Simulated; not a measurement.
# Atoms in CaPdF₄

CaPdF₄ in the tetragonal space group I4/mcm, a = 5.636 Å and c = 10.618 Å. This is the relaxed structure, by PBE.

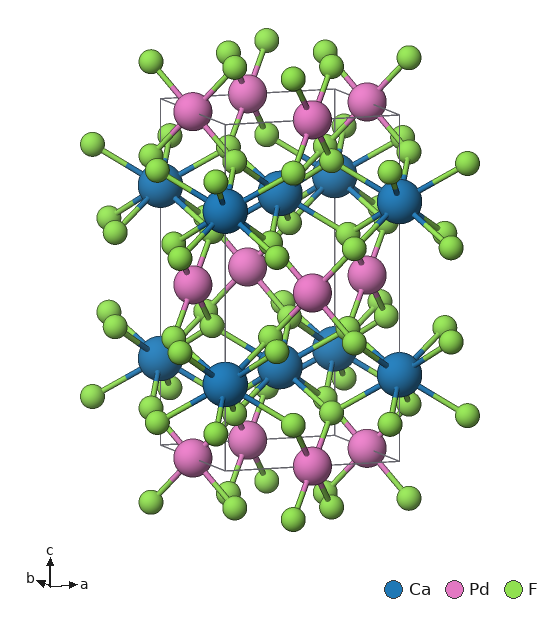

Thin lines mark the conventional cell. Atoms beyond the cell are drawn where they complete the neighbours of those inside.

## Read from the plot

1. How many F atoms surround each Ca, and how are they arranged?
2. How many F atoms surround each Pd, and how are they arranged?
3. And seen from F: to which atoms is it bound?

## Answers

1. Eight F, at the corners of a square antiprism, 2.41 Å away.
2. Four F, in a flat square, 2.01 Å away.
3. To two Ca and one Pd.

The run says nothing on whether this crystal structure is the stable one.

Measured cost: 73 s on 1 thread of Intel Xeon 6975P-C (Granite Rapids), shared host (cell relaxation, PBE, CaPdF4, 12 atoms, k-mesh 7×7×7, cutoff 420 eV).
